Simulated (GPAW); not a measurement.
# ZrSi (Cmcm): the Zr L₃ absorption edge, part 2 of 3

What does one-electron theory with a core hole give for the Zr L₃ edge of ZrSi (Cmcm)?

GPAW 26.7.0; X-ray absorption from dipole matrix elements to empty bands, plane-wave PAW LDA.

So far. Step 2 (The field without a hole): The mesh shows no gap, so the system is treated as a metal and the core electron is put at the Fermi level (neutral cell). Step 3 (Spectrum without a core hole, Zr atom 1): Main maxima below 30 eV (height): 2.8 eV (2.35) and 20.4 eV (0.60). At an L edge the dipole rule selects empty d (and weakly s) states on the absorber, and the strong line at the onset measures the empty part of its d band.

## Step 5: Spectrum with XCH, Zr atom 1

The holes are 6.5 Å apart. In GPAW the data set carries the hole's charge, so charge=0 means a charged cell and charge=-1 a neutral one. The excited electron is kept in the cell, where it fills the lowest empty states and screens the hole. After the field has converged, empty bands are computed with the density fixed and the dipole matrix elements are summed.

File xas.py:

```python
import numpy as np
from ase import Atoms
from ase.parallel import parprint, paropen
from gpaw import GPAW, PW, FermiDirac, Mixer, MixerDif, setup_paths
from gpaw.test import gen
setup_paths.insert(0, '.')
gen('Zr', name='fch2p', xcname='LDA', corehole=(2, 1, 1), write_xml=True)
from gpaw.mpi import world
world.barrier()

atoms = Atoms('Zr8Si8',
    cell=[[1.882, 4.9585, -3.748],
     [1.882, -4.9585, -3.748],
     [-7.528, 0, 0]],
    scaled_positions=[[0.7294, 0.0206, 0.6875],
     [0.2294, 0.5206, 0.9375],
     [0.7294, 0.0206, 0.1875],
     [0.2294, 0.5206, 0.4375],
     [0.7706, 0.4794, 0.5625],
     [0.2706, 0.9794, 0.8125],
     [0.7706, 0.4794, 0.0625],
     [0.2706, 0.9794, 0.3125],
     [0.4526, 0.2974, 0.6875],
     [0.9526, 0.7974, 0.9375],
     [0.4526, 0.2974, 0.1875],
     [0.9526, 0.7974, 0.4375],
     [0.0474, 0.2026, 0.5625],
     [0.5474, 0.7026, 0.8125],
     [0.0474, 0.2026, 0.0625],
     [0.5474, 0.7026, 0.3125]],
    pbc=True)
atoms.calc = calc = GPAW(legacy_gpaw=True, mode=PW(430, force_complex_dtype=True), xc='LDA', setups={0: 'fch2p'},
    kpts={'size': (3, 3, 3), 'gamma': True}, occupations=FermiDirac(0.1),
    charge=-1, mixer=Mixer(0.1, 5, 50), maxiter=150,
    convergence={'density': 0.0001, 'eigenstates': 1e-6}, txt='scf.txt')
energy = atoms.get_potential_energy() + calc.get_reference_energy()
ef = calc.get_fermi_level()
out = dict(energy=energy, fermi=ef, forces=atoms.get_forces().tolist())
parprint(f'all-electron energy {energy:.4f} eV, Fermi level {ef:.4f} eV')
ev = np.array([[calc.get_eigenvalues(k, s) for k in range(len(calc.get_ibz_k_points()))] for s in range(calc.get_number_of_spins())])
out['homo'], out['lumo'], out['counts'] = ev[ev < ef].max(), ev[ev > ef].min(), sorted(set((ev < ef).sum((0, 2)).tolist()))
out['filled'] = (ev[:, 0] < ef).sum(1).tolist()

from ase.units import Ha
from gpaw.xas import dipole_matrix_elements
nb = int(calc.get_number_of_electrons() / 2) + 209
top, nb = nb, nb + 8 + nb // 12
nscf = calc.fixed_density(kpts={'size': (3, 3, 3), 'gamma': True}, nbands=nb,
    convergence={'bands': top, 'eigenstates': 5e-3}, maxiter=60, txt='nscf.txt')
cell = atoms.cell.array
ops = [cell.T @ U.T @ np.linalg.inv(cell.T) for U in nscf.wfs.kd.symmetry.op_scc]
E = np.arange(-6, 34, 0.1)
fwhm = np.interp(E, [4, 25], [1.57, 3.5])
Y, X, zero, highest = 0, 0, 1e9, 1e9
for spin in range(nscf.get_number_of_spins()):
    wfs = nscf.wfs
    mine = wfs.bd.get_slice()  # this rank's bands
    A = dipole_matrix_elements(wfs.setups[0])
    eps = np.zeros((wfs.kd.nibzkpts, nb))
    d = np.zeros((3, A.shape[1], wfs.kd.nibzkpts, nb), complex)
    for kpt in wfs.kpt_u:
        if kpt.s == spin and 0 in kpt.P_ani:
            eps[kpt.k, mine] = kpt.eps_n * Ha
            d[:, :, kpt.k, mine] = (kpt.weight * wfs.nspins / 2) ** 0.5 * np.inner(A, kpt.P_ani[0])
    world.sum(eps)
    world.sum(d)
    T = np.einsum('amkn,bmkn->abkn', d, d.conj()).real
    T = sum(np.einsum('ai,ijkn,bj->abkn', R, T, R) for R in ops) / len(ops)
    empty = eps > ef
    zero, highest = min(zero, eps[empty].min()), min(highest, eps[:, top - 1].min())
    lines = [(eps, T, empty)] if spin == 0 else lines + [(eps, T, empty)]
for eps, T, empty in lines:
    f = np.einsum('aakn->akn', T).reshape(3, -1)
    x = eps.ravel() - zero
    w = np.interp(x, E, fwhm) / 2.35482
    g = np.exp(-0.5 * ((E[:, None] - x) / w) ** 2) / (w * (2 * np.pi) ** 0.5)
    Y = Y + (f * empty.ravel()) @ g.T
    X = X + (f * ~empty.ravel()) @ g.T
out.update(E=E.round(2).tolist(), xas=Y.tolist(), xes=X.tolist(), zero=zero, valid=highest - zero, nk=len(eps), nb=nb)
for i in range(0, len(E), 10):
    parprint(f'{E[i]:7.2f}', *(f'{v:10.3e}' for v in Y[:, i]))
import json
with paropen('out.json', 'w') as f:
    json.dump(out, f)
```

Run with:

```bash
OMP_NUM_THREADS=1 mpirun -n 4 gpaw python xas.py
```

Numbers of over 12 decimals in the logs are rounded to 6 here.

The log of the run:

```text
Input parameters:
  charge: -1
  convergence: {density: 0.0001,
                eigenstates: 1e-06}
  kpts: {gamma: True,
         size: (3, 3, 3)}
  maxiter: 150
  mixer: {backend: pulay,
          beta: 0.1,
          method: separate,
          nmaxold: 5,
          weight: 50}
  mode: {ecut: 430.0,
         force_complex_dtype: True,
         name: pw}
  occupations: {fixmagmom: False,
                name: fermi-dirac,
                width: 0.1}
  setups: {0: fch2p}

Initialize ...

[... PAW data sets ...]

Reference energy: -842910.847702  # eV

Spin-paired calculation

[... convergence settings ...]
Symmetries present (total): 1
  [... symmetry matrices ...]

27 k-points: 3 x 3 x 3 Monkhorst-Pack grid
14 k-points in the irreducible part of the Brillouin zone
       k-points in crystal coordinates                weights
   0:     0.00000000    0.00000000    0.00000000          1/27
   1:     0.00000000    0.00000000    0.33333333          2/27
   2:     0.00000000    0.33333333   -0.33333333          2/27
   3:     0.00000000    0.33333333    0.00000000          2/27
   4:     0.00000000    0.33333333    0.33333333          2/27
   5:     0.33333333   -0.33333333   -0.33333333          2/27
   6:     0.33333333   -0.33333333    0.00000000          2/27
   7:     0.33333333   -0.33333333    0.33333333          2/27
   8:     0.33333333    0.00000000   -0.33333333          2/27
   9:     0.33333333    0.00000000    0.00000000          2/27
          ...
  13:     0.33333333    0.33333333    0.33333333          2/27

Wave functions: Plane wave expansion
  Cutoff energy: 430.000 eV
  Number of coefficients (min, max): 5613, 5699
  Pulay-stress correction: 0.000000 eV/Ang^3 (de/decut=0.000000)
  Using FFTW library
  Wavefunction extrapolation:
    Improved wavefunction reuse through dual PAW basis

Occupation numbers: Fermi-Dirac:
  width: 0.1000  # eV

Eigensolver
   Davidson(niter=2)

Densities:
  Coarse grid: 32*32*40 grid
  Fine grid: 64*64*80 grid
  Total Charge: 0.000000

Density mixing:
  Method: separate
  Backend: pulay
  Linear mixing parameter: 0.1
  old densities: 5
  Width of damping distribution: 1.1
  Damping of long wavelength oscillations: 50

[... Hamiltonian set-up ...]
Number of atoms: 16
Number of atomic orbitals: 136
Number of bands in calculation: 82
Number of valence electrons: 129
Bands to converge: occupied

... initialized

Initializing position-dependent things.

Density initialized from atomic densities
Creating initial wave functions:
  82 bands from LCAO basis set

             Si Zr     SiZr

              Si        Si
        Zr        Zr
                   Zr        Zr
             Si        Si

            ZrSi     Zr Si

Atomic positions and initial magnetic moments

Positions:
   0 Zr    -3.764000    3.514585   -2.811000    ( 0.0000,  0.0000,  0.0000)
   1 Zr    -5.646000   -1.443915   -2.811000    ( 0.0000,  0.0000,  0.0000)
   2 Zr     0.000000    3.514585   -2.811000    ( 0.0000,  0.0000,  0.0000)
   3 Zr    -1.882000   -1.443915   -2.811000    ( 0.0000,  0.0000,  0.0000)
   4 Zr    -1.882000    1.443915   -4.685000    ( 0.0000,  0.0000,  0.0000)
   5 Zr    -3.764000   -3.514585   -4.685000    ( 0.0000,  0.0000,  0.0000)
   6 Zr     1.882000    1.443915   -4.685000    ( 0.0000,  0.0000,  0.0000)
[...]
13 Si    -3.764000   -0.769559   -4.685000    ( 0.0000,  0.0000,  0.0000)
  14 Si     0.000000   -0.769559   -0.937000    ( 0.0000,  0.0000,  0.0000)
  15 Si     0.000000   -0.769559   -4.685000    ( 0.0000,  0.0000,  0.0000)

Unit cell:
           periodic     x           y           z      points  spacing
  1. axis:    yes    1.882000    4.958500   -3.748000    32     0.1869
  2. axis:    yes    1.882000   -4.958500   -3.748000    32     0.1869
  3. axis:    yes   -7.528000    0.000000    0.000000    40     0.1682

  Lengths:   6.494317   6.494317   7.528000
  Angles:  106.845494 106.845494  99.549894

Effective grid spacing dv^(1/3) = 0.1897

iter:   1  -151.791537
iter:   2  -141.246068   -0.41  -1.06
iter:   3  -140.851688   -1.36  -1.32
iter:   4  -140.243995   -1.20  -1.38
iter:   5  -140.264806   -1.88  -1.59
iter:   6  -140.457197   -1.85  -1.73
iter:   7  -140.293179   -2.02  -1.81
iter:   8  -140.290177   -2.27  -2.27
iter:   9  -140.285914c  -3.35  -2.75
iter:  10  -140.285163c  -4.32  -2.87
iter:  11  -140.284302c  -4.09  -2.99
iter:  12  -140.284196c  -4.75  -3.37
iter:  13  -140.284148c  -5.22  -3.54
iter:  14  -140.284153c  -5.89  -3.73
iter:  15  -140.284160c  -6.08c -3.90
iter:  16  -140.284157c  -6.81c -4.11c

Converged after 16 iterations.

Dipole moment: (-0.039130, -0.093233, 0.091163) |e|*Ang

Energy contributions relative to reference atoms: (reference = -842910.847702)

Kinetic:        +81.923537
Potential:      -77.552571
External:        +0.000000
XC:            -146.748182
Entropy (-ST):   -0.207959
Local:           +2.197037
SIC:             +0.000000
--------------------------
Free energy:   -140.388137
Extrapolated:  -140.284157

Showing only first 2 kpts
 Kpt  Band  Eigenvalues  Occupancy
  0    62      9.00451    1.99979
  0    63     10.04053    0.46246
  0    64     10.22684    0.08919
  0    65     10.30732    0.04089

  1    62      9.20121    1.99850
  1    63      9.27828    1.99675
  1    64      9.39393    1.98971
[...]
Fermi level: 9.92039

No gap
No difference between direct/indirect transitions

Forces in eV/Ang:
  0 Zr    0.00000    0.28151   -0.00000
  1 Zr    0.00464    0.08777    0.02579
  2 Zr    0.00000    0.06959   -0.00000
  3 Zr   -0.00464    0.08777   -0.02579
  4 Zr   -0.06160   -0.08228    0.01427
  5 Zr    0.06160   -0.08228   -0.01427
  6 Zr    0.11767   -0.07147    0.00710
[...]
13 Si    0.24450   -0.24140   -0.27094
 14 Si    0.23620   -0.23768    0.23059
 15 Si   -0.23620   -0.23768   -0.23059
Scalar-relativistic atomic LDA calculation for Zr (Zirconium, Z=40)
Core hole in 2p state (2p occupation: 5.0)
750 radial gridpoints.
|------------------------------------------------|
|------------------------------------------------|
[... the atom generator's iteration count ...]

Energy contributions:
-------------------------
Kinetic:    +3608.183840
XC:          -105.876327
Potential:  -7013.161509
-------------------------
Total:      -3510.853996

state      eigenvalue         ekin         rmax
-----------------------------------------------
1s^2.0 :  -659.319864   829.991303        0.024
2s^2.0 :   -94.022295   169.358225        0.136
2p^5.0 :   -84.711298   163.756660        0.109
3s^2.0 :   -16.168244    44.633662        0.403
3p^6.0 :   -13.026087    41.547362        0.394
3d^10.0:    -7.813394    37.134274        0.334
4s^2.0 :    -2.562275    10.019892        1.041
4p^6.0 :    -1.713640     8.160692        1.124
4d^2.0 :    -0.526558     4.297580        1.415
5s^2.0 :    -0.430573     1.604074        2.789
5p^0.0 :    -0.273498     1.088363        3.372
-----------------------------------------------
(units: Bohr and Hartree)

Generating PAW setup
Kinetic energy of the core from tauc = 3590.317645531353
Cutoffs:
rc(s)=2.500
rc(p)=2.520
rc(d)=2.350
rc(vbar)=2.400
rc(comp)=2.370
rc(nct)=2.520

Kinetic energy of the core states: 3527.376594
Charge: 1.0
Core electrons: 27.0
Valence electrons: 12.0
Pseudo-core charge: 0.000503
Shape function alpha=1.780
Pseudo-electron charge 6.353819
state    eigenvalue         norm
--------------------------------
4s(2) :    -2.562275     0.463866
5s(2) :    -0.430573     0.974142
4p(6) :    -1.713640     0.351200
5p(0) :    -0.273498     0.962939
4d(2) :    -0.526558     0.685051
*d    :     0.473442
--------------------------------

Diagonalizing with gridspacing h=0.050

state   all-electron     PAW
-------------------------------
4s:      -2.562275    -2.562766
4p:      -1.713640    -1.714321
4d:      -0.526558    -0.527181
*f:                   -0.033204
-------------------------------
all-electron energy -843051.1319 eV, Fermi level 9.9204 eV
[...]
31.00  1.032e-05  1.050e-05  1.035e-05
  32.00  1.099e-05  1.134e-05  1.126e-05
  33.00  1.186e-05  1.201e-05  1.200e-05
```

Wall time 1.9 min (4 MPI ranks of Intel Xeon 6975P-C (Granite Rapids), shared host); peak memory 0.58 GiB.

The Zr L₃ spectrum, Zr atom 1, excited-electron core hole (neutral cell) (energy from the lowest empty level; intensity scaled to a mean of 1 over the first 20 eV; polarised curves are means over the symmetry-equivalent atoms):

```tsv
E (eV)	isotropic	ε ∥ x	ε ∥ y	ε ∥ z
-2.0	0.00	0.00	0.00	0.00
-0.5	0.52	0.49	0.55	0.51
1.0	2.60	2.56	2.59	2.65
2.5	2.61	2.63	2.45	2.74
4.0	1.62	1.70	1.65	1.51
5.5	1.11	1.06	1.15	1.11
7.0	0.78	0.74	0.77	0.82
8.5	0.67	0.67	0.76	0.58
10.0	0.60	0.63	0.61	0.58
11.5	0.54	0.55	0.50	0.56
13.0	0.57	0.61	0.49	0.63
14.5	0.54	0.53	0.52	0.56
16.0	0.47	0.45	0.50	0.46
17.5	0.48	0.45	0.51	0.47
19.0	0.54	0.52	0.55	0.54
20.5	0.54	0.54	0.54	0.55
22.0	0.48	0.49	0.49	0.46
23.5	0.44	0.45	0.46	0.41
25.0	0.43	0.43	0.42	0.42
26.5	0.43	0.43	0.41	0.44
28.0	0.44	0.44	0.43	0.44
29.5	0.48	0.48	0.48	0.47
31.0	0.54	0.54	0.55	0.54
```

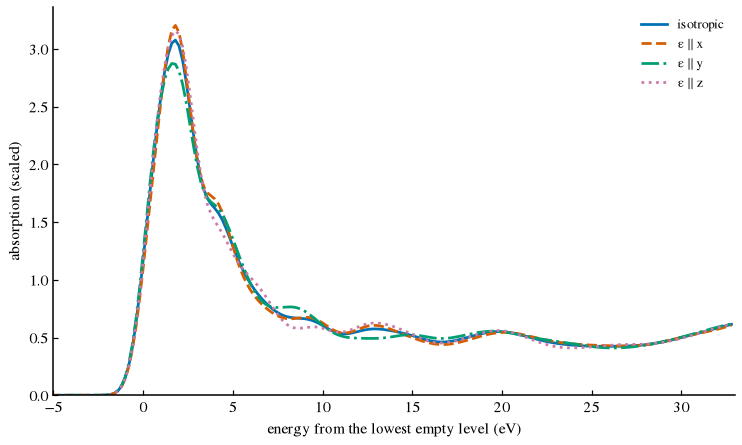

The Zr L₃ edge, Zr atom 1, excited-electron core hole (neutral cell): main maxima at 1.8 and 19.8 eV.

Main maxima below 30 eV (height): 1.8 eV (3.08) and 19.8 eV (0.55). 

## Step 6: Cell without a hole, the energy reference

The cell and mesh change for the next run, so it gets a reference energy of its own.

File scf.py:

```python
import numpy as np
from ase import Atoms
from ase.parallel import parprint, paropen
from gpaw import GPAW, PW, FermiDirac, Mixer, MixerDif, setup_paths
from gpaw.test import gen
setup_paths.insert(0, '.')
gen('Zr', name='nch2p', xcname='LDA', corehole=(2, 1, 0), write_xml=True)
from gpaw.mpi import world
world.barrier()

atoms = Atoms('Zr2Si2',
    cell=[[0, 0, -3.748],
     [-3.764, 0, 0],
     [-1.882, 4.9585, 0]],
    scaled_positions=[[0.75, 0.6456, 0.7088],
     [0.25, 0.3544, 0.2912],
     [0.75, 0.9224, 0.1552],
     [0.25, 0.0776, 0.8448]],
    pbc=True)
atoms.calc = calc = GPAW(legacy_gpaw=True, mode=PW(430, force_complex_dtype=True), xc='LDA', setups={0: 'nch2p'},
    kpts={'size': (5, 5, 5), 'gamma': True}, occupations=FermiDirac(0.1),
    charge=0, mixer=Mixer(0.1, 5, 50), maxiter=150,
    convergence={'density': 0.0001, 'eigenstates': 1e-6}, txt='scf.txt')
energy = atoms.get_potential_energy() + calc.get_reference_energy()
ef = calc.get_fermi_level()
out = dict(energy=energy, fermi=ef, forces=atoms.get_forces().tolist())
parprint(f'all-electron energy {energy:.4f} eV, Fermi level {ef:.4f} eV')
ev = np.array([[calc.get_eigenvalues(k, s) for k in range(len(calc.get_ibz_k_points()))] for s in range(calc.get_number_of_spins())])
out['homo'], out['lumo'], out['counts'] = ev[ev < ef].max(), ev[ev > ef].min(), sorted(set((ev < ef).sum((0, 2)).tolist()))
out['filled'] = (ev[:, 0] < ef).sum(1).tolist()
import json
with paropen('out.json', 'w') as f:
    json.dump(out, f)
```

Run with:

```bash
OMP_NUM_THREADS=1 mpirun -n 4 gpaw python scf.py
```

The log of the run:

```text
Input parameters:
  convergence: {density: 0.0001,
                eigenstates: 1e-06}
  kpts: {gamma: True,
         size: (5, 5, 5)}
  maxiter: 150
  mixer: {backend: pulay,
          beta: 0.1,
          method: separate,
          nmaxold: 5,
          weight: 50}
  mode: {ecut: 430.0,
         force_complex_dtype: True,
         name: pw}
  occupations: {fixmagmom: False,
                name: fermi-dirac,
[...]
<dir> UserWarning: Initial realspace grid (18,20,27) inconsistent with symmetries.
  warnings.warn(
<dir> UserWarning: Using symmetrized grid: (18,27,27).

  warnings.warn('Using symmetrized grid: ({},{},{}).\n'.format(*N_c))
<dir> UserWarning: Initial realspace grid (18,20,27) inconsistent with symmetries.
  warnings.warn(
<dir> UserWarning: Using symmetrized grid: (18,27,27).

  warnings.warn('Using symmetrized grid: ({},{},{}).\n'.format(*N_c))
all-electron energy -211322.8456 eV, Fermi level 9.9127 eV
[key lines of the parts left out:]
Converged after 16 iterations.
Dipole moment: (-0.000000, 0.000000, -0.000000) |e|*Ang
Free energy:    -32.312158
Fermi level: 9.91267
```

It took 9.2 s on 4 MPI ranks; peak memory 0.2 GiB.

## Step 7: Spectrum with XCH, Zr atom 1

A smaller cell brings the holes closer; here they are 3.7 Å apart.

Changed against the first core-hole run: supercell atoms from 16 to 4; the field's mesh follows (3×3×3 to 5×5×5).

xas.py: that of step 5 with these lines changed.

```diff
@@ -10,25 +10,13 @@
 
-atoms = Atoms('Zr8Si8',
-    cell=[[1.882, 4.9585, -3.748],
-     [1.882, -4.9585, -3.748],
-     [-7.528, 0, 0]],
-    scaled_positions=[[0.7294, 0.0206, 0.6875],
-     [0.2294, 0.5206, 0.9375],
-     [0.7294, 0.0206, 0.1875],
-     [0.2294, 0.5206, 0.4375],
-     [0.7706, 0.4794, 0.5625],
-     [0.2706, 0.9794, 0.8125],
-     [0.7706, 0.4794, 0.0625],
-     [0.2706, 0.9794, 0.3125],
-     [0.4526, 0.2974, 0.6875],
-     [0.9526, 0.7974, 0.9375],
-     [0.4526, 0.2974, 0.1875],
-     [0.9526, 0.7974, 0.4375],
-     [0.0474, 0.2026, 0.5625],
-     [0.5474, 0.7026, 0.8125],
-     [0.0474, 0.2026, 0.0625],
-     [0.5474, 0.7026, 0.3125]],
+atoms = Atoms('Zr2Si2',
+    cell=[[0, 0, -3.748],
+     [-3.764, 0, 0],
+     [-1.882, 4.9585, 0]],
+    scaled_positions=[[0.75, 0.6456, 0.7088],
+     [0.25, 0.3544, 0.2912],
+     [0.75, 0.9224, 0.1552],
+     [0.25, 0.0776, 0.8448]],
     pbc=True)
 atoms.calc = calc = GPAW(legacy_gpaw=True, mode=PW(430, force_complex_dtype=True), xc='LDA', setups={0: 'fch2p'},
-    kpts={'size': (3, 3, 3), 'gamma': True}, occupations=FermiDirac(0.1),
+    kpts={'size': (5, 5, 5), 'gamma': True}, occupations=FermiDirac(0.1),
     charge=-1, mixer=Mixer(0.1, 5, 50), maxiter=150,
@@ -45,5 +33,5 @@
 from gpaw.xas import dipole_matrix_elements
-nb = int(calc.get_number_of_electrons() / 2) + 209
+nb = int(calc.get_number_of_electrons() / 2) + 55
 top, nb = nb, nb + 8 + nb // 12
-nscf = calc.fixed_density(kpts={'size': (3, 3, 3), 'gamma': True}, nbands=nb,
+nscf = calc.fixed_density(kpts={'size': (5, 5, 5), 'gamma': True}, nbands=nb,
     convergence={'bands': top, 'eigenstates': 5e-3}, maxiter=60, txt='nscf.txt')
```

Run with:

```bash
OMP_NUM_THREADS=1 mpirun -n 4 gpaw python xas.py
```

The log of the run:

```text
Input parameters:
  charge: -1
  convergence: {density: 0.0001,
                eigenstates: 1e-06}
  kpts: {gamma: True,
         size: (5, 5, 5)}
  maxiter: 150
  mixer: {backend: pulay,
          beta: 0.1,
          method: separate,
          nmaxold: 5,
          weight: 50}
  mode: {ecut: 430.0,
         force_complex_dtype: True,
         name: pw}
  occupations: {fixmagmom: False,
[...]
warnings.warn('Using symmetrized grid: ({},{},{}).\n'.format(*N_c))
<dir> UserWarning: Initial realspace grid (18,20,27) inconsistent with symmetries.
  warnings.warn(
<dir> UserWarning: Using symmetrized grid: (18,27,27).

  warnings.warn('Using symmetrized grid: ({},{},{}).\n'.format(*N_c))
all-electron energy -209082.5665 eV, Fermi level 9.8167 eV
[...]
32.00  1.127e-05  1.146e-05  1.148e-05
  33.00  1.227e-05  1.239e-05  1.211e-05
[key lines of the parts left out:]
Converged after 17 iterations.
Dipole moment: (0.180387, -0.134322, 0.128834) |e|*Ang
Free energy:    -43.413048
Fermi level: 9.81670
```

The job ended after 18 s (4 MPI ranks; peak memory 0.26 GiB).

These settings depart from the first run's and aren't meant as converged.

The scaled spectrum changes by 9 % r.m.s. The highest intensity below 24 eV goes from 1.8 eV (3.08) to 1.4 eV (3.13).

```tsv
E (eV)	first run	this run
-2.0	0.00	0.00
-0.5	0.52	0.46
1.0	2.60	2.92
2.5	2.61	2.21
4.0	1.62	1.75
5.5	1.11	1.03
7.0	0.78	0.79
8.5	0.67	0.72
10.0	0.60	0.58
11.5	0.54	0.56
13.0	0.57	0.54
14.5	0.54	0.53
16.0	0.47	0.49
17.5	0.48	0.48
19.0	0.54	0.54
20.5	0.54	0.55
22.0	0.48	0.47
23.5	0.44	0.43
25.0	0.43	0.42
26.5	0.43	0.43
28.0	0.44	0.45
29.5	0.48	0.49
31.0	0.54	0.55
```

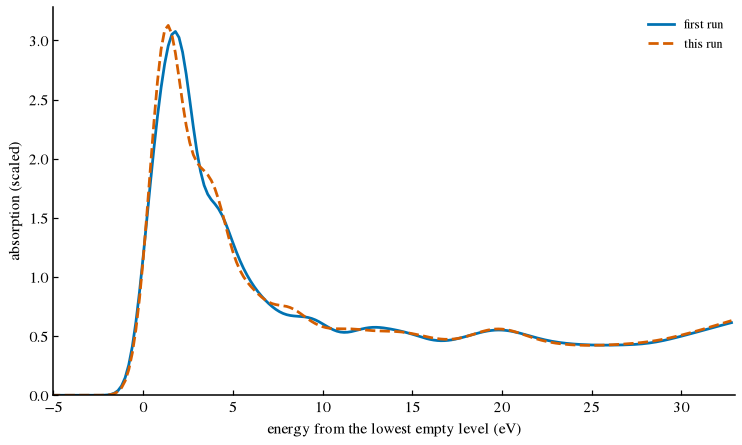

This run beside the first core-hole run.

[end of part 2 of 3]

[Banner, clock and machine lines of the logs are left out without a mark of their own.]

[Logs are printed without paths, hosts, clocks, repeated set-up lines and the standing remarks that a program may print on its own settings, such as how far it seeks lower states.]

[Hosts, paths, dates, database ids (printed as entryN), source tags and the programs' standing remarks are cut or masked in the printed files.]

[Lists of maxima count a maximum above −3 eV only where it reaches 4 % of the highest in the window and stands out from its surroundings by 2 % of it (1.5 % where it reaches 55 %); shoulders and weaker maxima are passed over, and of the rest the first, up to two pre-edge ones and the few strongest are named.]
